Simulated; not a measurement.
# Infrared and Raman spectrum of ZnS from first principles

ZnS in the cubic space group F4̄3m, a = 5.295 Å. The modes were computed with LDA by linear response (a plane-wave cutoff of 1143 eV and 8 × 8 × 8 k-points). Each line is drawn with a width of 8 cm⁻¹, chosen for the plot; the lines are those of transverse modes, and the longitudinal ones of polar modes lie higher.

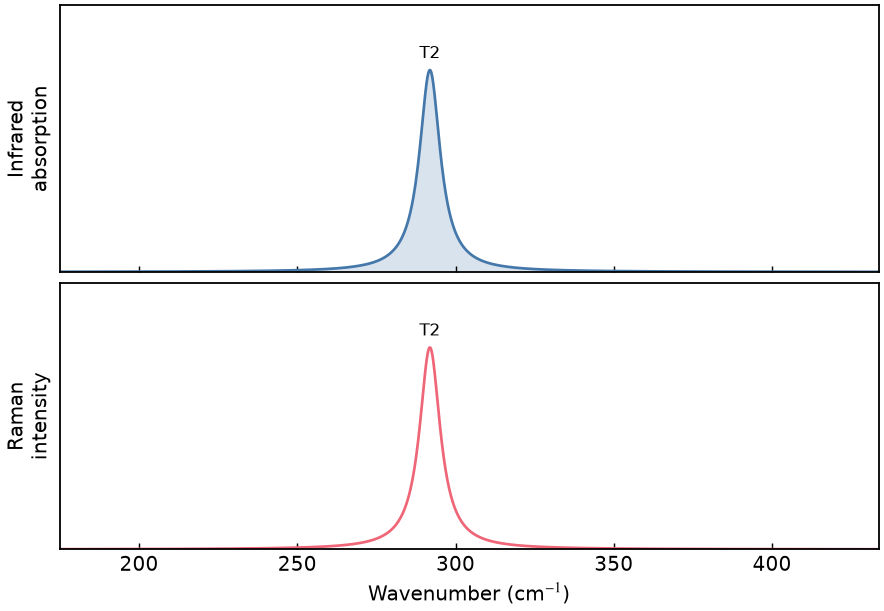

With two atoms in the primitive cell there are 3 optical modes. The two transverse ones lie at 291.9 cm⁻¹; the longitudinal one is lifted by its electric field. The crystal lacks a centre of inversion, which lets a mode appear in both spectra: 292 cm⁻¹. The vibrations raise the dielectric constant from 6.21 (electrons alone) to 8.84. By the Lyddane–Sachs–Teller relation the longitudinal partner of the single infrared mode then lies at 348 cm⁻¹.

Cost of the run (DFPT phonons and Raman tensors, LDA, ZnS, 2 atoms, k-mesh 8×8×8, cutoff 1142.9 eV): 6 min of wall time on 4 threads of Intel Xeon at 2.50GHz (Skylake/Cascade Lake), shared host.
